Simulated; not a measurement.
Pt₄C: single-point calculation

The run: single-point calculation of Pt₄C (slab, 5 atoms in the cell). Method and program: DFT PBEsol, scalar-relativistic, plane waves, PAW, no spin polarisation.

The structure derives from an entry of the Crystallography Open Database. It belongs to a series of runs on one base structure; here: C lifted by -0.55 A from its best place. Figures and captions count atoms from 1; the log counts them from 0 in places.

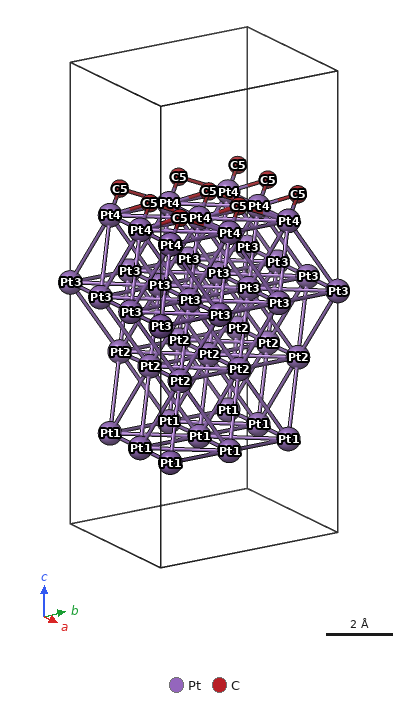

The input geometry (ball-and-stick view of the 3 × 3 repeat of the cell, with the vacuum cut short, seen slightly off an axis; atoms are numbered from 1 in the order of the input). An atom can appear more than once, as a periodic image. Near neighbours in the periodic cell (some may lie outside the picture): Pt has 9 Pt at 2.77 Å; Pt has 12 Pt at 2.75 to 2.77 Å; Pt has 3 C at 1.69 Å and 9 Pt at 2.77 Å; C has 3 Pt at 1.69 Å.

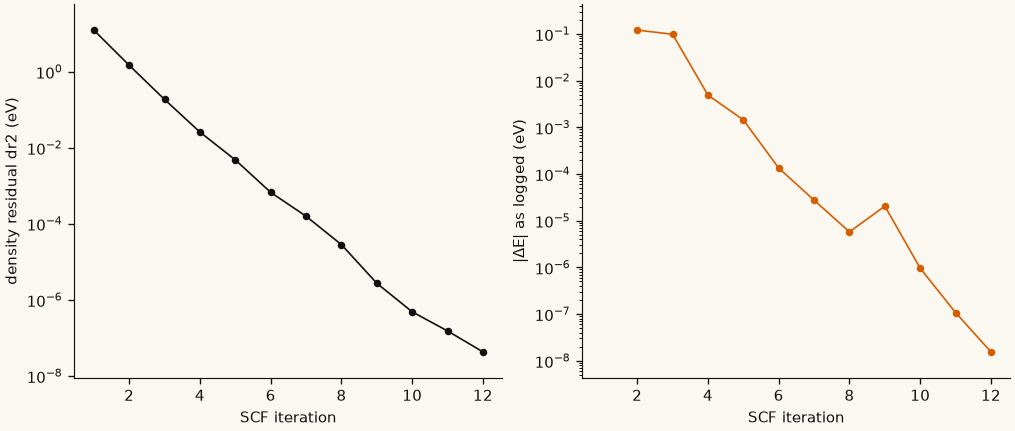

Convergence of the self-consistent field: density residual dr2 and size of the energy change against the SCF iteration. The residual falls at every step.

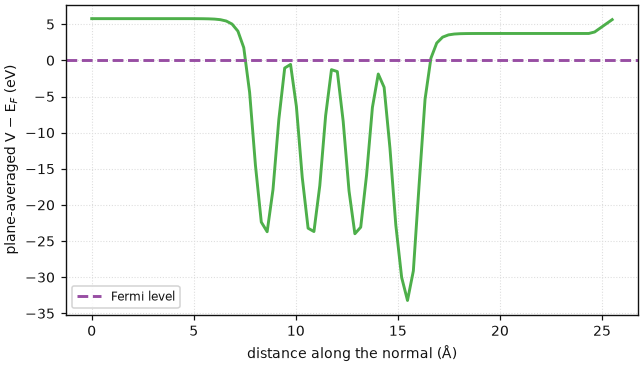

Plane average of the electrostatic potential energy of an electron across the cell, from the Fermi level. The vacuum level lies 3.72 eV above the Fermi level on the upper side and 5.78 eV on the lower.

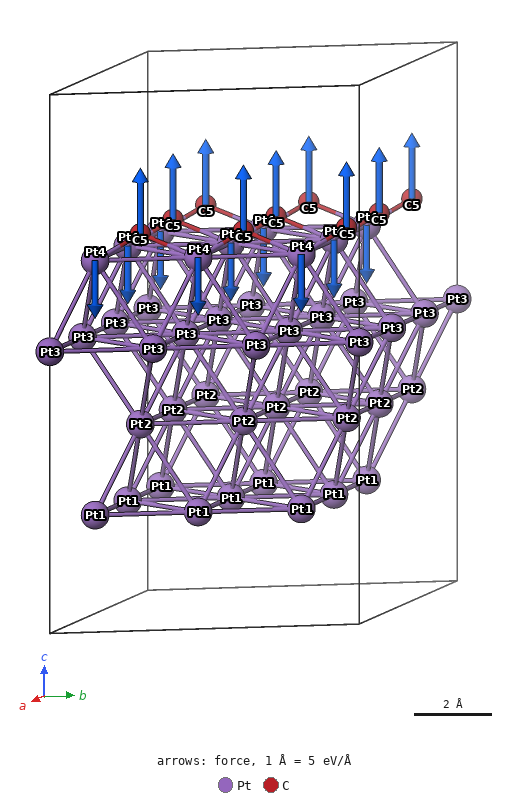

Forces on the atoms as blue arrows (ball-and-stick view of the 3 × 3 repeat of the cell, with the vacuum cut short, seen slightly off an axis; atoms are numbered from 1 in the order of the input); the smallest are left out. The largest act on C5 (8.84 eV/Å); Pt4 (7.79 eV/Å). The geometry is not a stationary point of this energy.

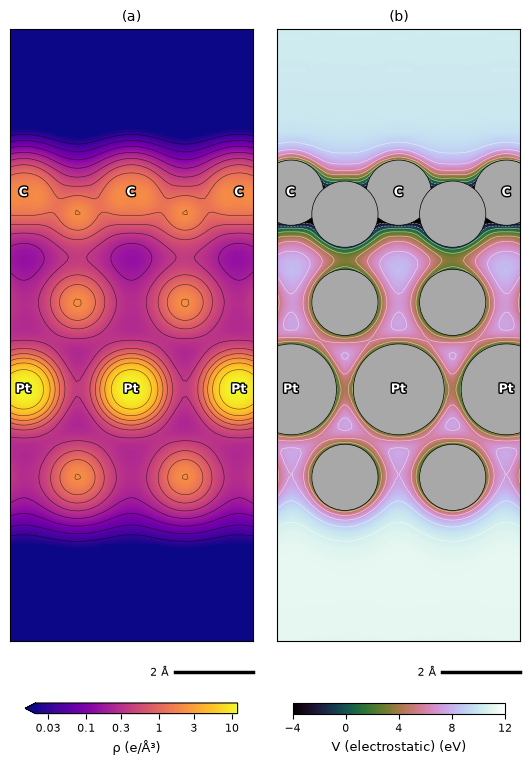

(a) valence charge density (pseudo); (b) electrostatic potential (local pseudopotential plus Hartree) felt by an electron on the (100) plane of the calculation cell, a cut from vacuum to vacuum. Grey discs, where drawn, cover atomic cores. Atoms in the plane: Pt and C. Pt–Pt (2.77 Å): ρ at the midpoint is about 0.38 e/Å³. The density dies away to nearly zero in the vacuum. Core electrons are frozen (PAW), so the fields are smoothed inside the atomic spheres.

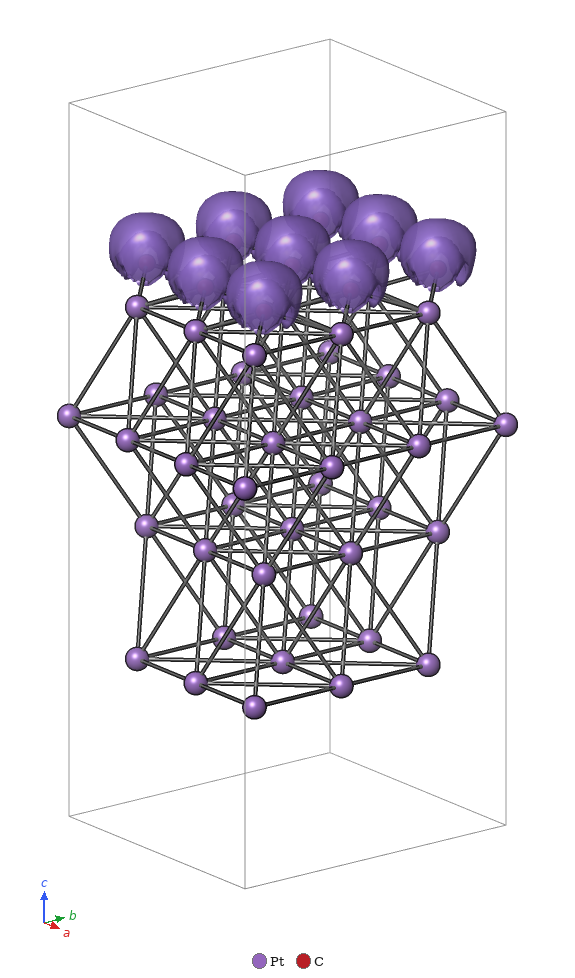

Isosurface of the electron localisation function at 0.7 (purple), seen slightly off an axis. Only the valence region is drawn (cores and ρ < 0.01 e/Å³ removed). Sticks mark near contacts. Values along the shortest contacts: Pt–C (1.69 Å): the ELF is about 0.45 at the midpoint. Pt–Pt (2.75 Å): the ELF is about 0.30 at the midpoint; no shared electron pair.

The input and output of the run follow.

Input:
```yaml
crystal:
  lattice:
    - [2.7704872829, 0.0, 0.0]
    - [-1.3852436415, 2.3993123679, 0.0]
    - [0.0, 0.0, 25.786280182]
  atoms:
    - { symbol: Pt, position: [0.6666666667, 0.3333333333, 0.329632655] }
    - { symbol: Pt, position: [0.3333333333, 0.6666666667, 0.4173573434] }
    - { symbol: Pt, position: [0.0, 0.0, 0.5040837653] }
    - { symbol: Pt, position: [0.6666666667, 0.3333333333, 0.592007596] }
    - { symbol: C, position: [1.3333333333, 0.6666666667, 0.6134407259] }
basis:
  ecutwfc: 420
kpoints:
  mp_grid: { grid: [12, 12, 1] }
hamiltonian:
  xc: pbesol
scf:
  occupations: { method: gaussian, width: 0.1 }
output:
  forces: true
  stress: true
  eigenvalues: true
  write_density: true
  write_potential: true
  elf: true
  volumetric_format: npy
efield:
  axis: 3
  dipole_correction: true
  ramp_width: 0.04
```

Run as:
```bash
dft run input.yaml --threads 2 --pin off --max-ram 5120MiB --backend cpu --events-out ev --progress --plain --runs-dir out
```

What the program printed:
```
Engine: dft, x86_64-unknown-linux-gnu
Pseudopotentials: kind: paw
Pseudopotential: Pt, paw, valence charge 18, recommended cutoff 420 eV (normal), Pt.paw
Pseudopotential: C, paw, valence charge 4, recommended cutoff 420 eV (normal), C.paw
Functional definition: PBEsol
  exchange = pbesol_x
  correlation = pbesol_c
Crystal: 5 atoms, lattice volume = 171.408 Å³
Basis set: ecut = 420 eV, 3351 PW (Γ), exchange–correlation on 40×40×360 points (8 copies of the dense FFT grid, shifted against one another)
Bands: 46, of which v1, the nominal top of the filled ones, is band 38 counted from 1 (37 counted from 0)
Symmetry: 6 space group operations
Space group: P3m1 (ITA 156), of the structure as read, at distance tolerance 5.6e-5 Å
k-points: 19 of 144 (time reversal used)
Non-local potential: Pt, projectors of the file, l = 0: 3, l = 1: 2, l = 2: 2, l = 3: 1
Non-local potential: C, projectors of the file, l = 0: 2, l = 1: 2, l = 2: 1
PAW form: soft (Blöchl's): semilocal exchange-correlation on the pseudo side does not see the compensation charge
PAW frozen core: Pt, regenerated for the run's functional, and the local potential with it (the file was generated under x = pbe(κ = 0.804, μ = 0.2195149727645171), c = pbe(β = 0.06672455060314922))
PAW frozen core: C, regenerated for the run's functional, and the local potential with it (the file was generated under x = pbe(κ = 0.804, μ = 0.2195149727645171), c = pbe(β = 0.06672455060314922))
PAW one-centre angular grid: Pt, 590 points (default); XC on 64 Gauss nodes
PAW one-centre angular grid: C, 110 points (default); XC on 64 Gauss nodes
Initial density: superposition of atomic densities (neutral atoms: chi_scale 0, normalization atom), corrected by the library's trained network
Initial wavefunctions: pseudopotential atomic-orbital guess
Functional: x = pbesol(κ = 0.804, μ = 0.12345679012345678), c = pbesol(β = 0.046)
SCF iter   1: F=—  HF=-49775.357349 eV  |F-HF|=—  |Δ(HF+E_count)|=         —  Δρ=1.88e-2  dr2=1.23e1  ethr=1.77e-3  p=0.024 e·Å  D=2.57e-2 V/Å  ΔV_dip=-0.66 eV  dr2_dipole=5.06e0  V_vac-E_F(+/−)=4.52/5.18 eV  ⟨swp⟩=9.4  Hψ=4299  notcnv=0  defer=5
efield: sawtooth ramp at fractional position 0.9515 (placed from the atoms, in the widest stretch of the axis that holds none; the zero of the levels goes with the place), width 0.0400; the density the first Hamiltonian is built on has a dipole p = 0.024 e·Å; the dipole correction subtracts the counter field D = 2.57e-2 V/Å, which shifts the + side's vacuum level by -0.66 eV against the − side's; the planar-averaged density in the ramp window peaks in size at 1.4e-5 e/Å³
preconditioner: auto → LDOS  [metal: Δε(μ)=0.059 eV  Ē_g=9.041 eV  σ=0.100 eV  W_gap=0.30  n_scr=18 (ndim 8)  ℏωp=18.8 eV  f_vac=0.590  D(μ)=5.13/eV (n_scr^D=18)  β→1.0]
SCF iter   2: F=—  HF=-49775.236749 eV  |F-HF|=—  |Δ(HF+E_count)|=   1.21e-1  Δρ=1.21e-2  dr2=1.46e0  ethr=1.77e-3  p=0.111 e·Å  D=1.18e-1 V/Å  ΔV_dip=-3.03 eV  dr2_dipole=4.10e-1  V_vac-E_F(+/−)=2.80/5.83 eV  ⟨swp⟩=2.6  Hψ=1531  notcnv=0  defer=47
SCF iter   3: F=—  HF=-49775.138211 eV  |F-HF|=—  |Δ(HF+E_count)|=   9.85e-2  Δρ=4.56e-3  dr2=1.85e-1  ethr=1.77e-3  p=0.082 e·Å  D=8.66e-2 V/Å  ΔV_dip=-2.23 eV  dr2_dipole=1.52e-2  V_vac-E_F(+/−)=3.49/5.72 eV  ⟨swp⟩=2.1  Hψ=1107  notcnv=0  defer=45
SCF iter   4: F=—  HF=-49775.133298 eV  |F-HF|=—  |Δ(HF+E_count)|=   4.91e-3  Δρ=1.82e-3  dr2=2.56e-2  ethr=2.44e-4  p=0.080 e·Å  D=8.47e-2 V/Å  ΔV_dip=-2.18 eV  dr2_dipole=1.70e-3  V_vac-E_F(+/−)=3.60/5.78 eV  ⟨swp⟩=2.1  Hψ=1191  notcnv=0  defer=46
SCF iter   5: F=—  HF=-49775.131854 eV  |F-HF|=—  |Δ(HF+E_count)|=   1.44e-3  Δρ=6.11e-4  dr2=4.75e-3  ethr=3.37e-5  p=0.077 e·Å  D=8.10e-2 V/Å  ΔV_dip=-2.09 eV  dr2_dipole=5.34e-4  V_vac-E_F(+/−)=3.68/5.77 eV  ⟨swp⟩=2.0  Hψ=1134  notcnv=0  defer=46
SCF iter   6: F=—  HF=-49775.131720 eV  |F-HF|=—  |Δ(HF+E_count)|=   1.34e-4  Δρ=2.80e-4  dr2=6.66e-4  ethr=6.24e-6  p=0.075 e·Å  D=7.97e-2 V/Å  ΔV_dip=-2.05 eV  dr2_dipole=2.61e-5  V_vac-E_F(+/−)=3.72/5.78 eV  ⟨swp⟩=1.6  Hψ=1002  notcnv=0  defer=44
SCF iter   7: F=—  HF=-49775.131747 eV  |F-HF|=—  |Δ(HF+E_count)|=   2.75e-5  Δρ=1.55e-4  dr2=1.57e-4  ethr=8.76e-7  p=0.075 e·Å  D=7.96e-2 V/Å  ΔV_dip=-2.05 eV  dr2_dipole=4.29e-6  V_vac-E_F(+/−)=3.72/5.78 eV  ⟨swp⟩=2.1  Hψ=1114  notcnv=0  defer=44
SCF iter   8: F=—  HF=-49775.131741 eV  |F-HF|=—  |Δ(HF+E_count)|=   5.75e-6  Δρ=5.16e-5  dr2=2.81e-5  ethr=2.06e-7  p=0.075 e·Å  D=7.95e-2 V/Å  ΔV_dip=-2.05 eV  dr2_dipole=2.34e-6  V_vac-E_F(+/−)=3.73/5.78 eV  ⟨swp⟩=1.7  Hψ=1015  notcnv=0  defer=44
SCF iter   9: F=—  HF=-49775.131762 eV  |F-HF|=—  |Δ(HF+E_count)|=   2.05e-5  Δρ=2.53e-5  dr2=2.71e-6  ethr=3.70e-8  p=0.075 e·Å  D=7.96e-2 V/Å  ΔV_dip=-2.05 eV  dr2_dipole=5.72e-8  V_vac-E_F(+/−)=3.72/5.78 eV  ⟨swp⟩=2.2  Hψ=1202  notcnv=0  defer=42
SCF iter  10: F=—  HF=-49775.131763 eV  |F-HF|=—  |Δ(HF+E_count)|=   9.53e-7  Δρ=9.59e-6  dr2=4.81e-7  ethr=3.57e-9  p=0.075 e·Å  D=7.96e-2 V/Å  ΔV_dip=-2.05 eV  dr2_dipole=2.55e-9  V_vac-E_F(+/−)=3.72/5.78 eV  ⟨swp⟩=2.2  Hψ=1213  notcnv=0  defer=42
SCF iter  11: F=—  HF=-49775.131763 eV  |F-HF|=—  |Δ(HF+E_count)|=   1.07e-7  Δρ=5.90e-6  dr2=1.51e-7  ethr=1.32e-10  p=0.075 e·Å  D=7.96e-2 V/Å  ΔV_dip=-2.05 eV  dr2_dipole=6.65e-9  V_vac-E_F(+/−)=3.72/5.78 eV  ⟨swp⟩=21.7  Hψ=8002  notcnv=0
SCF iter  12: F=-49775.131763 eV  HF=-49775.131763 eV  |F-HF|=7.68e-9  |Δ(HF+E_count)|=   1.54e-8  Δρ=2.86e-6  dr2=4.25e-8  ethr=1.32e-10  p=0.075 e·Å  D=7.96e-2 V/Å  ΔV_dip=-2.05 eV  dr2_dipole=2.54e-10  V_vac-E_F(+/−)=3.72/5.78 eV  ⟨swp⟩=12.3  Hψ=6607  notcnv=0
SCF 1 converged in 12 iterations: F = -49775.131763 eV  dr2 = 4.25e-8
  greatest PAW one-centre occupation: 1.000 electrons in one spin orbital (limit 2), on the Pt atom at site 3 (counted from 0), in its partial waves of l = 0
WARN: The output density's exchange-correlation potential varies sharply where the density is thin. Do not read a vacuum level from v_tot or v_xc, or from such a field of the output density. On a cell that repeats whose density bears no net charge and no dipole along the vacuum's axis use v_es (v_loc + v_h of the components); under efield.dipole_correction with no amplitude use v_es + v_field, which holds any external_charges[].barrier, or the levels of the report's work_function block, which leave it out; under a non-zero efield.amplitude the vacuum is tilted and has no level; on a cell that repeats and bears such a dipole with no correction it is tilted too, and efield.dipole_correction with no amplitude gives each side of its ramp a level where efield: is served; in a cell that repeats whose density bears a net charge (total_charge, or a fill off its count) it is curved and has none; of a slab under crystal.periodic whose density bears no net charge use v_es, which has a level on each side, short of where the two are joined; of another it falls or rises all the way out and has none; of a slab beside external_charges read slab_vacuum_level instead, which it has where they leave it neutral. The grid or the basis barely resolves most such structure, and the values can differ between equally converged runs; as a rule a tighter scf.convergence.dr2_threshold does not remove it. Where the density itself ripples (under the LDA too) a higher basis.ecutwfc lessens it. The files hold the spikes' plane waves up to the density's cutoff. Files: v_tot_of_output_density and the like, and their columns of v_z.tsv (output.write_potential); v_xc_of_output_density and the like, and their columns of v_comp_z.tsv (output.write_potential_components). Measured: with its Gaussian average of σ = 0.25 Å subtracted twice, the exchange-correlation potential is over 0.1 eV at 22 of the grid points where the equally averaged density (valence and model cores) is under 1e-3 e/Å³, and 0.240 eV at the most among them, at an averaged density of 1.2e-7 e/Å³. The input density's (outcome.potential() and, of a run that writes arrays, v_tot and v_xc) is over 0.1 eV, so measured, at 126 points of its own thin density, 0.163 eV at the most. See output.write_potential in the manual, Limitations
SCF converged after 12 iterations
Free energy (F): -49775.131763 eV
Harris-Foulkes:  -49775.131763 eV  (|F-HF|=7.68e-9)
Internal energy: -49775.094323 eV  (E = F + TS)
E sigma→0 (E₀):  -49775.113043 eV
Entropy (-TS):   -0.037440 eV (-7.488 meV/atom)
Fermi energy:    5.907331 eV
Dipole field:    D = 0.079616 V/Å  (p = 0.075417 e·Å, saw-weighted, corrected)
Work function:   Φ+ = 3.7238 eV   Φ− = 5.7768 eV
Levels:          The Fermi level and band energies are counted from a zero that moves with the ramp; work functions are not
--- Per-component energies (eV) ---
  E_band       = -1854.066451
  E_kinetic    = 2667.966969
  E_local      = -147174.931985  (includes V_loc(G=0)·N_el)
  E_nonlocal   = 842.975013
  E_hartree    = 72131.969308
  E_xc         = -1096.085548
  E_vxc        = -1278.002383  (∫ρ·V_xc dr)
  E_paw        = -37364.215675  (= ΣΔE_a)
  E_vpaw       = -1176.465313  (= ΣTr[D̂ρ^β])
  E_aug_tail   = 0.000793  (compensation charges beyond the density's cutoff)
  E_efield     = 0.003002  (sawtooth field / dipole correction)
  E_vefield    = 0.432129  (∫n·V_field dr)
  E_ewald      = 60216.054775
  E_core_change = 1.169025  (= ΣΔE_core)
  E_smearing   = -0.037440  (= −TS)
  E_closure    = 0.000000  (closes the sum)
  Σ components = -49775.131763   (vs F -49775.131763, Δ=0.00e0)
--- Forces (eV/Å), atoms counted from 1 ---
  atom   1  Pt    -0.00000000    -0.00000000    -0.10966397
  atom   2  Pt    -0.00000000    -0.00000000    -0.30826555
  atom   3  Pt    -0.00000000    -0.00000000    -0.62804459
  atom   4  Pt     0.00000000     0.00000000    -7.79109316
  atom   5  C      0.00000000     0.00000000     8.83708560
  max |Σ_I F_I| component: 1.83e-5 eV/Å
--- Stress (GPa, compression-positive) ---
       26.748997       0.000000       0.000000
        0.000000      26.748997      -0.000000
        0.000000      -0.000000       7.887403
  P = ⅓ Tr σ = 20.4618 GPa (204.618 kbar)
--- Band table (eV; the first three rows and the last of 19) ---
  k-point 0: bands = ["-96.1945", "-92.6684", "-92.5622", "-92.0996", "-50.6460", "-50.6460", "-50.1165", "-47.0026", "-46.7160", "-46.6891", "-46.6891", "-46.5679", "-46.5679", "-46.1887", "-46.1887", "-46.0736", "-12.0188", "-5.9870", "-5.9870", "-4.0400", "-3.1212", "-2.3689", "-1.2842", "0.2456", "0.2456", "0.6324", "2.0786", "2.2138", "2.2138", "2.3637", "2.3637", "2.8385", "2.8385", "2.9089", "4.1587", "4.1587", "4.7855", "4.7855", "5.7681", "5.7681", "5.8945", "8.6968", "9.6271", "10.4830", "11.4942", "12.0466"]
  k-point 1: bands = ["-96.1927", "-92.6668", "-92.5608", "-92.0981", "-50.6786", "-50.6544", "-50.1128", "-46.9968", "-46.7327", "-46.6977", "-46.6956", "-46.5921", "-46.5738", "-46.2129", "-46.1947", "-46.0713", "-11.8076", "-6.0695", "-5.7975", "-3.8087", "-3.0964", "-2.2478", "-1.0516", "-0.0600", "0.1960", "0.9918", "1.9327", "2.0726", "2.3280", "2.3864", "2.4997", "2.6498", "2.8285", "3.0066", "4.0949", "4.0992", "4.7075", "4.7908", "5.2846", "5.7780", "6.9746", "8.7984", "9.7204", "10.6403", "11.6682", "12.1894"]
  k-point 2: bands = ["-96.1877", "-92.6626", "-92.5568", "-92.0940", "-50.7670", "-50.6775", "-50.1026", "-46.9816", "-46.7960", "-46.7133", "-46.7063", "-46.6543", "-46.5899", "-46.2786", "-46.2111", "-46.0650", "-11.2455", "-6.2097", "-5.2603", "-3.2569", "-3.1043", "-1.8657", "-0.4579", "-0.1431", "0.0801", "1.1627", "1.5476", "1.7622", "2.2193", "2.4921", "2.7770", "2.7805", "2.9230", "3.4651", "3.8179", "4.0590", "4.3716", "4.7921", "5.7979", "5.8830", "7.8144", "9.1547", "10.0656", "11.1206", "12.0295", "12.2923"]
  k-point 18: bands = ["-96.1639", "-92.6421", "-92.5376", "-92.0743", "-51.0051", "-50.9636", "-50.0543", "-46.9688", "-46.9566", "-46.9294", "-46.8220", "-46.7753", "-46.7136", "-46.4419", "-46.4295", "-46.0370", "-9.0742", "-4.1651", "-3.4859", "-2.7546", "-1.4694", "-0.6724", "0.3901", "0.5536", "0.6136", "1.1747", "1.3064", "2.0414", "2.1452", "2.9011", "2.9725", "2.9963", "3.4165", "3.9556", "4.3810", "5.3390", "5.4857", "5.8903", "5.9286", "8.3026", "10.8185", "10.9219", "11.0183", "12.0953", "13.0689", "13.4676"]
```

Key numbers:

| quantity | value |
| --- | --- |
| outcome | converged |
| electrons treated | 76 |
| free energy | −49775.1318 eV |
| work function, top face | 3.72 eV |
| work function, bottom face | 5.78 eV |
| Fermi energy | 5.907 eV |
| gap on the k-point mesh | none (metallic) |
| work function (upper face) | 3.72 eV |
| largest force (length of the vector) | 8.837 eV/Å |
| hardware | 2 threads of AMD EPYC 7571, 16 GiB of memory available, shared host |
| wall time | 30 s (CPU time 58 s) |
| peak memory | 0.52 GiB |

Remarks:

The program warns: the exchange-correlation potential is rough where the density is thin. Spin–orbit coupling is left out, which matters for Pt.
